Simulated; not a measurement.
# Where the states of 1H-MoS₂ monolayer lie

1H-MoS₂ monolayer, with a = 3.184 Å in the plane. Computed with r²SCAN (a plane-wave cutoff of 500 eV and 12 × 12 × 1 k-points). The curves are smoothed (Gaussian, σ = 0.16 eV). Zero is the top of the valence band.

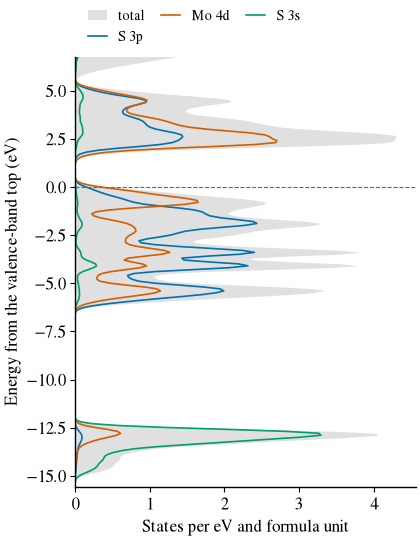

## Read from the plot

1. Which shell gives the states between −15.0 and −12.4 eV, and how many electrons per formula unit do they hold?
2. What are the lowest empty states made of?
3. What are the highest filled states made of?

## Answers

1. Mostly S 3s (78 %) with Mo 4d (11 %); 4 electrons.
2. Mostly Mo 4d (62 %) with S 3p (32 %), counted over 1.5 eV from the edge.
3. Mostly Mo 4d (67 %) with S 3p (29 %), counted over the uppermost 1 eV.

r²SCAN as a rule gives too small a gap.

Measured cost: 21 s on 2 threads of Arm Neoverse V2, shared host (SCF, states at listed k-points, fields at the nuclei and DOS, r2SCAN, MoS2, 3 atoms, k-mesh 12×12×1, cutoff 500 eV).
